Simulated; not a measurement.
# YZn: single points about a listed cell

A set of self-consistent runs on YZn under random distortions, swapped elements, to map its energy surface near the listed cell.

Program: an electronic-structure code. Level of theory: DFT PBE, scalar-relativistic, plane waves, PAW. These are calculated values, not measurements.

**1. Starting point**

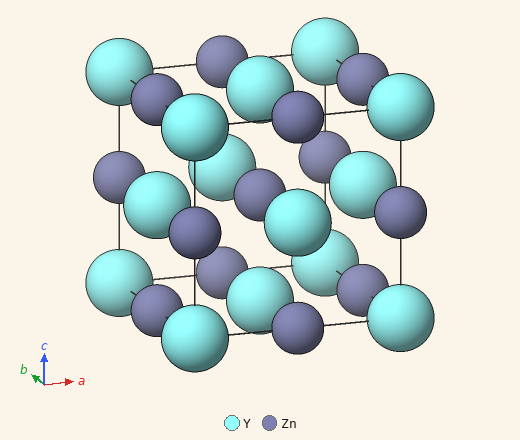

Start, viewed slightly off an axis; yttrium teal, zinc blue. Atoms on the faces are drawn again on the opposite ones. The cell drawn here is the conventional one.

As a file:

```xyz
2
Lattice="0.0000 2.9630 2.9630 2.9630 0.0000 2.9630 2.9630 2.9630 0.0000" Properties=species:S:1:pos:R:3 pbc="T T T"
Y     0.0000    0.0000    0.0000
Zn    2.9630    2.9630    2.9630
```

The structure comes from the Materials Project (structure only).

**2. Substitution of an element, cell strained: Zn → Co, first probe**

The change: Co takes all sites of Zn, and lengths are scaled by 1.008 as a first guess of the size; strain xx, yy, zz, yz, xz, xy = -2.6, -2.6, -2.6, +0.0, +0.0, +0.0 %.

The input, input.yaml:

```yaml
crystal:
  lattice:
    - [0.0, 2.9072233567, 2.9072233567]
    - [2.9072233567, 0.0, 2.9072233567]
    - [2.9072233567, 2.9072233567, 0.0]
  atoms:
    - { symbol: "Y", position: [0.0, 0.0, 0.0] }
    - { symbol: Co, position: [0.5, 0.5, 0.5], spin: 3.0 }
basis:
  ecutwfc: 420
kpoints:
  mp_grid: { grid: [6, 6, 6] }
hamiltonian:
  xc: pbe
scf:
  occupations: { method: gaussian, width: 0.1 }
  lower_state_search: "off"
output:
  forces: true
  stress: true
  eigenvalues: true
  populations: true
magnetization:
  spin_polarized: true
```

Command:

```bash
$ dft run input.yaml --threads 1 --pin off --max-ram 1331MiB --backend cpu --events-out ev --progress --plain --runs-dir out
```

The program printed (excerpt; [...] marks lines left out):

```text
Warning: RAYON_NUM_THREADS=1 ignored (pool sized by the plan → 1); use --threads N
[...]
Pseudopotentials: kind: paw
Pseudopotential: Y, paw, valence charge 11, recommended cutoff 420 eV (normal), Y.paw
Pseudopotential: Co, paw, valence charge 17, recommended cutoff 420 eV (normal), Co.paw
Functional definition: PBE
[...]
Crystal: 2 atoms, lattice volume = 49.143 Å³
Basis set: ecut = 420 eV, 941 PW (Γ), exchange–correlation on 60×60×60 points (8 copies of the dense FFT grid, shifted against one another)
Bands: 20, of which v1, the nominal top of the filled ones, is band 14 counted from 1 (13 counted from 0)
Symmetry: 48 space group operations
Space group: Fm-3m (ITA 225), of the structure as read, at distance tolerance 3.7e-5 Å
Magnetic group: BNS 225.116 (UNI 1618), of the structure as read, at distance tolerance 3.7e-5 Å
k-points: 16 of 216
[...]
Starting moments: Σ|m| = 3 μB on 1 of 2 sites
[...]
SCF iter   1: F=—  HF=-8975.435312 eV  |F-HF|=—  |Δ(HF+E_count)|=         —  Δρ=2.75e-1 (↑4.32e-2 ↓2.75e-1)  dr2=2.73e1  dr2_m=1.08e1  M=0.101 μB ∫|m|=0.930 μB  β_m=0.30  ethr=3.10e-3  ⟨swp⟩=5.4  Hψ=2639  notcnv=0
[...]
spin=Collinear: Kerker preconditioning applied to the charge; magnetization (m = ρ↑ − ρ↓) channel mixes plain (no charge-response kernel on spin).
[...]
spin-set hold released at iteration 7 (the charge has settled, or the pull on large starting moments outlasts its swing): the magnetisation degrees of freedom join the quasi-Newton model from the next iteration; the mixer history was flushed
[...]
SCF iter  19: F=-8974.090875 eV  HF=-8974.090875 eV  |F-HF|=3.29e-9  |Δ(HF+E_count)|=   1.26e-8  Δρ=1.83e-6 (↑1.83e-6 ↓1.50e-6)  dr2=4.45e-9  dr2_m=1.00e-10  M=0.583 μB ∫|m|=1.512 μB  ethr=3.57e-10  ⟨swp⟩=8.8  Hψ=2369  notcnv=0
[...]
SCF converged after 19 iterations
Magnetization: 0.5825 μB (14.2913 up, 13.7087 down)
Absolute magnetization: 1.5117 μB (∫|ρ↑−ρ↓|, with the PAW one-centre terms)
Spin contamination: 0.2120 ħ² per cell (⟨S²⟩ above its minimum at these occupations)
Per-site moments (μB) at R_I (Å): [(-0.15670314458421156, 1.1992296346387499), (1.0404698236537158, 1.1992296346387499)]
Free energy (F): -8974.090875 eV
[...]
E sigma→0 (E₀):  -8974.078683 eV
Entropy (-TS):   -0.024383 eV (-12.192 meV/atom)
Fermi energy:    9.678442 eV
[...]
--- Forces (eV/Å), atoms counted from 1 ---
  atom   1  Y     -0.00000000     0.00000000     0.00000000
  atom   2  Co     0.00000000    -0.00000000     0.00000000
[...]
--- Stress (GPa, compression-positive) ---
       -7.379097       0.000000       0.000000
       -0.000000      -7.379097       0.000000
        0.000000      -0.000000      -7.379097
  P = ⅓ Tr σ = -7.3791 GPa (-73.791 kbar)
--- Band table (eV; the first three rows and the last of 32) ---
  k-point 0 ↑: bands = ["-84.9609", "-48.2787", "-48.2787", "-48.2787", "-32.6124", "-12.5240", "-12.5240", "-12.5240", "4.6111", "7.9256", "7.9256", "7.9256", "8.0012", "8.0012", "12.6698", "12.6698", "12.6698", "14.0402", "14.0402", "16.9613"]
[...]
--- Löwdin populations: 2 sites ---
  site symbol       q [e]    m [muB]
     0      Y     10.8576    -0.4377
     1     Co     16.9543     1.0936
  spilling = 0.006716 (of n_electrons = 28.000000)
```

Run time: 7.9 s. Hardware: 1 thread of an x86-64 CPU, shared host; peak memory 0.33 GiB.

Site by site:

```tsv
atom	moment in the atom's sphere (μB)	Löwdin electrons
Y1	-0.16	10.86
Co2	1.04	16.95
```

The Löwdin counts miss 0.19 of the 28 electrons, which the atomic orbitals do not span, so they are no charges.

**3. One element swapped, cell strained: Zn → Co**

The input, input.yaml:

```yaml
crystal:
  lattice:
    - [0.0, 2.9072233567, 2.9072233567]
    - [2.9072233567, 0.0, 2.9072233567]
    - [2.9072233567, 2.9072233567, 0.0]
  atoms:
    - { symbol: "Y", position: [0.0, 0.0, 0.0], spin: -0.17 }
    - { symbol: Co, position: [0.5, 0.5, 0.5], spin: 1.14 }
basis:
  ecutwfc: 420
kpoints:
  mp_grid: { grid: [12, 12, 12] }
hamiltonian:
  xc: pbe
scf:
  occupations: { method: gaussian, width: 0.1 }
output:
  forces: true
  stress: true
  eigenvalues: true
  populations: true
magnetization:
  spin_polarized: true
```

Command:

```bash
$ dft run input.yaml --threads 1 --pin off --max-ram 1331MiB --backend cpu --events-out ev --progress --plain --runs-dir out
```

The program printed:

```text
Warning: RAYON_NUM_THREADS=1 ignored (pool sized by the plan → 1); use --threads N
Engine: dft, x86_64-unknown-linux-gnu
[... 4 set-up lines as earlier in the session ...]
  parameter kappa = 0.804
  parameter beta = 0.06672455060314922
  exchange = pbe_x(kappa = kappa, mu = beta*pi^2/3)
  correlation = pbe_c(beta = beta)
Crystal: 2 atoms, lattice volume = 49.143 Å³
Basis set: ecut = 420 eV, 941 PW (Γ), exchange–correlation on 60×60×60 points (8 copies of the dense FFT grid, shifted against one another)
Bands: 19, of which v1, the nominal top of the filled ones, is band 14 counted from 1 (13 counted from 0)
[... 2 set-up lines as earlier in the session ...]
Magnetic group: BNS 225.116 (UNI 1618), of the structure as read, at distance tolerance 3.7e-5 Å
k-points: 72 of 1728
Non-local potential: Y, projectors of the file, l = 0: 3, l = 1: 2, l = 2: 2, l = 3: 1
Non-local potential: Co, projectors of the file, l = 0: 3, l = 1: 2, l = 2: 3, l = 3: 1
PAW form: soft (Blöchl's): semilocal exchange-correlation on the pseudo side does not see the compensation charge
PAW one-centre angular grid: Y, 590 points (default); XC on 64 Gauss nodes
PAW one-centre angular grid: Co, 590 points (default); XC on 64 Gauss nodes
Initial density: superposition of atomic densities (chi_scale 0.1, normalization cell)
Starting moments: Σ|m| = 1.31 μB on 2 of 2 sites
Initial wavefunctions: pseudopotential atomic-orbital guess
Functional: x = pbe(κ = 0.804, μ = 0.2195149727645171), c = pbe(β = 0.06672455060314922)
SCF iter   1: F=—  HF=-8972.572085 eV  |F-HF|=—  |Δ(HF+E_count)|=         —  Δρ=4.40e-2 (↑4.40e-2 ↓1.92e-2)  dr2=1.02e0  dr2_m=3.16e-1  M=1.152 μB ∫|m|=1.677 μB  β_m=0.30  ethr=3.10e-3  ⟨swp⟩=5.4  Hψ=11297  notcnv=0
Mixer restart at iter 1: flushing history
preconditioner: auto → Kerker (q_TF=auto, 2.484 Å⁻¹)  [metal: Δε(μ)=0.015 eV  Ē_g=10.639 eV  σ=0.100 eV  W_gap=0.08  n_scr=14 (ndim 8)  ℏωp=22.5 eV  f_vac=0.000  D(μ)=5.10/eV (n_scr^D=64)]
spin=Collinear: Kerker preconditioning applied to the charge; magnetization (m = ρ↑ − ρ↓) channel mixes plain (no charge-response kernel on spin).
SCF iter   2: F=—  HF=-8973.314558 eV  |F-HF|=—  |Δ(HF+E_count)|=   7.42e-1  Δρ=2.29e-2 (↑2.29e-2 ↓1.59e-2)  dr2=5.87e-1  dr2_m=8.35e-2  M=1.044 μB ∫|m|=1.625 μB  β_m=0.52  ethr=3.10e-3  ⟨swp⟩=2.0  Hψ=4471  notcnv=0  defer=52
SCF iter   3: F=—  HF=-8974.040830 eV  |F-HF|=—  |Δ(HF+E_count)|=   7.26e-1  Δρ=2.01e-2 (↑6.00e-3 ↓2.01e-2)  dr2=4.37e-1  dr2_m=4.23e-2  M=0.757 μB ∫|m|=1.471 μB  β_m=0.76  ethr=2.10e-3  ⟨swp⟩=2.3  Hψ=4285  notcnv=0  defer=55
SCF iter   4: F=—  HF=-8974.135746 eV  |F-HF|=—  |Δ(HF+E_count)|=   9.49e-2  Δρ=1.88e-2 (↑1.88e-2 ↓6.28e-3)  dr2=9.45e-2  dr2_m=3.20e-2  M=0.624 μB ∫|m|=1.420 μB  β_m=0.86  ethr=1.56e-3  ⟨swp⟩=2.2  Hψ=5115  notcnv=0  defer=62
SCF iter   5: F=—  HF=-8974.103437 eV  |F-HF|=—  |Δ(HF+E_count)|=   3.23e-2  Δρ=3.73e-3 (↑2.23e-3 ↓3.73e-3)  dr2=1.18e-2  dr2_m=2.71e-3  M=0.581 μB ∫|m|=1.407 μB  β_m=0.90  ethr=3.37e-4  ⟨swp⟩=2.0  Hψ=5168  notcnv=0  defer=62
SCF iter   6: F=—  HF=-8974.103029 eV  |F-HF|=—  |Δ(HF+E_count)|=   4.08e-4  Δρ=5.35e-3 (↑1.38e-3 ↓5.35e-3)  dr2=1.60e-2  dr2_m=1.93e-3  M=0.562 μB ∫|m|=1.429 μB  β_m=0.92  ethr=4.20e-5  ⟨swp⟩=2.0  Hψ=4242  notcnv=0  defer=62
SCF iter   7: F=—  HF=-8974.103978 eV  |F-HF|=—  |Δ(HF+E_count)|=   9.49e-4  Δρ=3.96e-3 (↑3.35e-4 ↓3.96e-3)  dr2=6.19e-3  dr2_m=1.71e-3  M=0.571 μB ∫|m|=1.447 μB  β_m=0.96  ethr=4.20e-5  ⟨swp⟩=1.2  Hψ=3619  notcnv=0  defer=61
SCF iter   8: F=—  HF=-8974.104157 eV  |F-HF|=—  |Δ(HF+E_count)|=   1.79e-4  Δρ=2.86e-3 (↑2.26e-4 ↓2.86e-3)  dr2=3.04e-3  dr2_m=1.01e-3  M=0.582 μB ∫|m|=1.473 μB  β_m=0.79  ethr=2.21e-5  ⟨swp⟩=1.5  Hψ=2932  notcnv=0  defer=61
SCF iter   9: F=-8974.104117 eV  HF=-8974.104261 eV  |F-HF|=1.44e-4  |Δ(HF+E_count)|=   1.04e-4  Δρ=7.07e-4 (↑7.07e-4 ↓2.62e-4)  dr2=1.35e-4  dr2_m=6.88e-5  M=0.600 μB ∫|m|=1.510 μB  β_m=0.91  ethr=1.09e-5  ⟨swp⟩=2.0  Hψ=3323  notcnv=0  defer=61
SCF iter  10: F=-8974.104215 eV  HF=-8974.104236 eV  |F-HF|=2.12e-5  |Δ(HF+E_count)|=   2.46e-5  Δρ=3.17e-4 (↑5.15e-5 ↓3.17e-4)  dr2=5.21e-5  dr2_m=9.78e-6  M=0.594 μB ∫|m|=1.503 μB  β_m=0.96  ethr=4.82e-7  ⟨swp⟩=2.3  Hψ=4413  notcnv=0  defer=60
SCF iter  11: F=-8974.104240 eV  HF=-8974.104245 eV  |F-HF|=4.29e-6  |Δ(HF+E_count)|=   8.57e-6  Δρ=1.11e-4 (↑1.58e-5 ↓1.11e-4)  dr2=6.46e-6  dr2_m=1.05e-6  M=0.591 μB ∫|m|=1.499 μB  β_m=0.98  ethr=1.86e-7  ⟨swp⟩=2.0  Hψ=3600  notcnv=0  defer=60
SCF iter  12: F=-8974.104244 eV  HF=-8974.104245 eV  |F-HF|=1.14e-6  |Δ(HF+E_count)|=   3.98e-7  Δρ=5.90e-5 (↑7.20e-6 ↓5.90e-5)  dr2=1.65e-6  dr2_m=3.12e-7  M=0.591 μB ∫|m|=1.500 μB  β_m=0.99  ethr=2.31e-8  ⟨swp⟩=1.5  Hψ=3037  notcnv=0  defer=60
SCF iter  13: F=-8974.104245 eV  HF=-8974.104245 eV  |F-HF|=1.92e-8  |Δ(HF+E_count)|=   1.68e-8  Δρ=8.44e-6 (↑6.66e-7 ↓8.44e-6)  dr2=2.55e-8  dr2_m=8.94e-9  M=0.591 μB ∫|m|=1.500 μB  β_m=0.92  ethr=5.90e-9  ⟨swp⟩=2.0  Hψ=3306  notcnv=0  defer=60
SCF iter  14: F=-8974.104245 eV  HF=-8974.104245 eV  |F-HF|=1.42e-10  |Δ(HF+E_count)|=   1.67e-9  Δρ=1.44e-6 (↑6.75e-7 ↓1.44e-6)  dr2=1.85e-10  dr2_m=4.87e-10  M=0.591 μB ∫|m|=1.500 μB  β_m=0.96  ethr=9.10e-11  ⟨swp⟩=2.1  Hψ=3720  notcnv=0  defer=60
SCF iter  15: F=-8974.104245 eV  HF=-8974.104245 eV  |F-HF|=3.64e-12  |Δ(HF+E_count)|=  3.46e-11  Δρ=1.37e-7 (↑1.37e-7 ↓1.21e-7)  dr2=1.10e-11  dr2_m=8.65e-13  M=0.591 μB ∫|m|=1.500 μB  ethr=1.00e-12  ⟨swp⟩=3.4  Hψ=8380  notcnv=0
SCF 1 converged in 15 iterations: F = -8974.104245 eV  dr2 = 1.10e-11
at 1 of the mixer's solves, the last at iteration 8, it left a direction of its history that read negative out of its fit and stepped the other way along it
SCF converged after 15 iterations
Magnetization: 0.5907 μB (14.2954 up, 13.7046 down)
Absolute magnetization: 1.5004 μB (∫|ρ↑−ρ↓|, with the PAW one-centre terms)
Spin contamination: 0.2058 ħ² per cell (⟨S²⟩ above its minimum at these occupations)
Per-site moments (μB) at R_I (Å): [(-0.1528509606526201, 1.1992296346387499), (1.0389074333328483, 1.1992296346387499)]
Free energy (F): -8974.104245 eV
Harris-Foulkes:  -8974.104245 eV  (|F-HF|=3.64e-12)
Internal energy: -8974.081072 eV  (E = F + TS)
E sigma→0 (E₀):  -8974.092659 eV
Entropy (-TS):   -0.023172 eV (-11.586 meV/atom)
Fermi energy:    9.683812 eV
--- Per-component energies (eV) ---
  E_band       = -495.970759
  E_kinetic    = 758.996817
  E_local      = -4659.395622  (includes V_loc(G=0)·N_el)
  E_nonlocal   = 511.318463
  E_hartree    = 1924.364581
  E_xc         = -329.535428
  E_vxc        = -400.378731  (∫ρ·V_xc dr)
  E_paw        = -4347.481351  (= ΣΔE_a)
  E_vpaw       = -555.240707  (= ΣTr[D̂ρ^β])
  E_aug_tail   = 0.000083  (compensation charges beyond the density's cutoff)
  E_ewald      = -2832.348615
  E_smearing   = -0.023172  (= −TS)
  E_closure    = -0.000000  (closes the sum)
  Σ components = -8974.104245   (vs F -8974.104245, Δ=0.00e0)
--- Forces (eV/Å), atoms counted from 1 ---
  atom   1  Y     -0.00000000    -0.00000000    -0.00000000
  atom   2  Co     0.00000000    -0.00000000     0.00000000
  max |Σ_I F_I| component: 2.16e-28 eV/Å
--- Stress (GPa, compression-positive) ---
       -7.412074       0.000000       0.000000
        0.000000      -7.412074       0.000000
        0.000000       0.000000      -7.412074
  P = ⅓ Tr σ = -7.4121 GPa (-74.121 kbar)
--- Band table (eV; the first three rows and the last of 144) ---
  k-point 0 ↑: bands = ["-84.9508", "-48.2692", "-48.2692", "-48.2692", "-32.6209", "-12.5323", "-12.5323", "-12.5323", "4.6076", "7.9293", "7.9293", "7.9293", "8.0077", "8.0077", "12.6657", "12.6657", "12.6657", "14.0359", "14.0359"]
  k-point 1 ↑: bands = ["-84.9508", "-48.2692", "-48.2692", "-48.2692", "-32.6201", "-12.5432", "-12.5341", "-12.5341", "4.7252", "7.9266", "7.9600", "7.9600", "8.0394", "8.0394", "12.4598", "12.6491", "12.6491", "13.7623", "13.7623"]
  k-point 2 ↑: bands = ["-84.9507", "-48.2693", "-48.2692", "-48.2692", "-32.6180", "-12.5730", "-12.5390", "-12.5390", "5.0697", "7.9225", "8.0449", "8.0449", "8.1319", "8.1319", "11.9205", "12.4650", "12.4650", "13.3859", "13.3859"]
  k-point 71 ↓: bands = ["-83.7645", "-47.1082", "-47.1082", "-47.1081", "-32.7078", "-12.7603", "-12.7603", "-12.7236", "7.8854", "8.4732", "8.4732", "8.7485", "9.2801", "9.8073", "10.6890", "10.9073", "10.9073", "14.1259", "14.3530"]
--- Löwdin populations: 2 sites ---
  site symbol       q [e]    m [muB]
     0      Y     10.8573    -0.4194
     1     Co     16.9509     1.0845
  spilling = 0.006848 (of n_electrons = 28.000000)
```

It took 31 s on 1 thread of an x86-64 CPU, shared host; peak memory 0.44 GiB.

Per atom:

```tsv
atom	moment in the atom's sphere (μB)	Löwdin electrons
Y1	-0.15	10.86
Co2	1.04	16.95
```

The Löwdin counts miss 0.19 of the 28 electrons, which the atomic orbitals do not span, so they are no charges.

**4. Changing settings: ecutwfc 400 eV**

input.yaml: that of step 3 with these lines changed.

```diff
@@ -9,3 +9,3 @@
 basis:
-  ecutwfc: 420
+  ecutwfc: "400 eV"
 kpoints:
@@ -18,5 +18,4 @@
   forces: true
+  eigenvalues: true
   stress: true
-  eigenvalues: true
-  populations: true
 magnetization:
```

Command:

```bash
$ dft run input.yaml --threads 1 --pin off --max-ram 1331MiB --backend cpu --events-out ev --progress --plain --runs-dir out
```

The program printed (excerpt; [...] marks lines left out):

```text
Warning: basis.ecutwfc = 400 eV is below the records' recommended 420 eV, and the density's cutoff is lower with it unless basis.ecutrho_ratio is high enough to keep the records' density cutoff: compare with a run at a higher cutoff
Warning: RAYON_NUM_THREADS=1 ignored (pool sized by the plan → 1); use --threads N
[...]
[... 4 set-up lines as earlier in the session ...]
[...]
Crystal: 2 atoms, lattice volume = 49.143 Å³
Basis set: ecut = 400 eV, 893 PW (Γ), exchange–correlation on 54×54×54 points (8 copies of the dense FFT grid, shifted against one another)
Bands: 19, of which v1, the nominal top of the filled ones, is band 14 counted from 1 (13 counted from 0)
[... 2 set-up lines as earlier in the session ...]
[...]
SCF converged after 15 iterations
Magnetization: 0.5903 μB (14.2951 up, 13.7049 down)
Absolute magnetization: 1.4994 μB (∫|ρ↑−ρ↓|, with the PAW one-centre terms)
Spin contamination: 0.2057 ħ² per cell (⟨S²⟩ above its minimum at these occupations)
Per-site moments (μB) at R_I (Å): [(-0.1527953191514644, 1.1992296346387499), (1.0382427196893549, 1.1992296346387499)]
Free energy (F): -8974.103014 eV
[...]
E sigma→0 (E₀):  -8974.091429 eV
Entropy (-TS):   -0.023171 eV (-11.585 meV/atom)
Fermi energy:    9.683394 eV
[...]
--- Forces (eV/Å), atoms counted from 1 ---
  atom   1  Y     -0.00000000     0.00000000    -0.00000000
  atom   2  Co     0.00000000     0.00000000     0.00000000
[...]
--- Stress (GPa, compression-positive) ---
       -7.413092       0.000000       0.000000
        0.000000      -7.413092      -0.000000
        0.000000      -0.000000      -7.413092
  P = ⅓ Tr σ = -7.4131 GPa (-74.131 kbar)
--- Band table (eV; the first three rows and the last of 144) ---
  k-point 0 ↑: bands = ["-84.9514", "-48.2692", "-48.2692", "-48.2692", "-32.6213", "-12.5328", "-12.5328", "-12.5328", "4.6075", "7.9296", "7.9296", "7.9296", "8.0079", "8.0079", "12.6653", "12.6653", "12.6653", "14.0356", "14.0356"]
[...]
```

Wall time 27 s (1 thread of an x86-64 CPU, shared host); peak memory 0.44 GiB.

```tsv
run	ending	energy change	pressure (GPa)	gap (eV)	abs. moment (μB)	force (eV/Å)	cycles	time
step 3	converged	0	-7.4	0.00	1.50	0.00	15	31 s
variant	converged	+0.6 meV/atom	-7.4	0.00	1.50	0.00	15	27 s
```

Changing the cutoff moves the energy by +0.6 meV/atom. The lower cutoff gives the higher energy: the smaller basis describes the state less well. The log warns that the cutoff is under what these potentials recommend, so the shift is basis error.

**5. A random distortion, cell strained**

What differs from the listed cell: strain xx, yy, zz, yz, xz, xy = +3.6, +4.4, +5.5, -0.3, -1.0, +0.4 %; atoms moved by 0.06 Å root mean square, at most 0.06 Å.

The input, input.yaml:

```yaml
crystal:
  lattice:
    - [-0.0178964415, 3.0845287267, 3.1174771422]
    - [3.0404394802, 0.003200026, 3.0963806747]
    - [3.0816249995, 3.1046177786, -0.0379854933]
  atoms:
    - { symbol: "Y", position: [0.0066638834, -0.0154151874, -0.0023236686] }
    - { symbol: Zn, position: [0.4933361166, 0.5154151874, 0.5023236686] }
basis:
  ecutwfc: 420
kpoints:
  mp_grid: { grid: [10, 10, 10] }
hamiltonian:
  xc: pbe
scf:
  occupations: { method: gaussian, width: 0.1 }
output:
  forces: true
  stress: true
  eigenvalues: true
```

Command:

```bash
$ dft run input.yaml --threads 1 --pin off --max-ram 1331MiB --backend cpu --events-out ev --progress --plain --runs-dir out
```

The program printed (excerpt; [...] marks lines left out):

```text
Warning: RAYON_NUM_THREADS=1 ignored (pool sized by the plan → 1); use --threads N
[...]
[... 2 set-up lines as earlier in the session ...]
Pseudopotential: Zn, paw, valence charge 12, recommended cutoff 420 eV (normal), Zn.paw
[... 1 set-up line as earlier in the session ...]
[...]
Crystal: 2 atoms, lattice volume = 59.357 Å³
Basis set: ecut = 420 eV, 1181 PW (Γ), exchange–correlation on 60×60×60 points (8 copies of the dense FFT grid, shifted against one another)
Bands: 16, of which v1, the nominal top of the filled ones, is band 12 counted from 1 (11 counted from 0)
Symmetry: 1 space group operations
Space group: P1 (ITA 1), of the structure as read, at distance tolerance 3.9e-5 Å
k-points: 504 of 1000 (time reversal used)
[...]
SCF iter   1: F=—  HF=-7167.729628 eV  |F-HF|=—  |Δ(HF+E_count)|=         —  Δρ=2.71e-3  dr2=4.16e-3  ethr=1.77e-3  ⟨swp⟩=5.7  Hψ=38019  notcnv=0
[...]
SCF iter   6: F=-7167.729050 eV  HF=-7167.729050 eV  |F-HF|=4.48e-8  |Δ(HF+E_count)|=   6.88e-7  Δρ=1.36e-5  dr2=8.02e-8  ethr=4.35e-10  ⟨swp⟩=3.5  Hψ=34484  notcnv=0
[...]
SCF converged after 6 iterations
Free energy (F): -7167.729050 eV
[...]
E sigma→0 (E₀):  -7167.722950 eV
Entropy (-TS):   -0.012199 eV (-6.100 meV/atom)
Fermi energy:    7.319697 eV
[...]
--- Forces (eV/Å), atoms counted from 1 ---
  atom   1  Y      0.24905055    -0.05091685     0.08255587
  atom   2  Zn    -0.24907708     0.05092016    -0.08255914
[...]
--- Stress (GPa, compression-positive) ---
       -4.170038       0.074970      -0.175375
        0.074970      -5.339813      -0.029336
       -0.175375      -0.029336      -6.092918
  P = ⅓ Tr σ = -5.2009 GPa (-52.009 kbar)
--- Band table (eV; the first three rows and the last of 504) ---
  k-point 0: bands = ["-36.0742", "-15.9843", "-15.9759", "-15.9719", "0.2604", "0.2836", "0.3311", "0.3417", "0.3555", "1.2467", "8.6493", "8.7325", "8.8061", "9.4849", "9.5458", "11.7071"]
[...]
```

Run time: 69 s. Hardware: 1 thread of an x86-64 CPU, shared host; peak memory 0.77 GiB.

(Continued in part 2 of 2.)
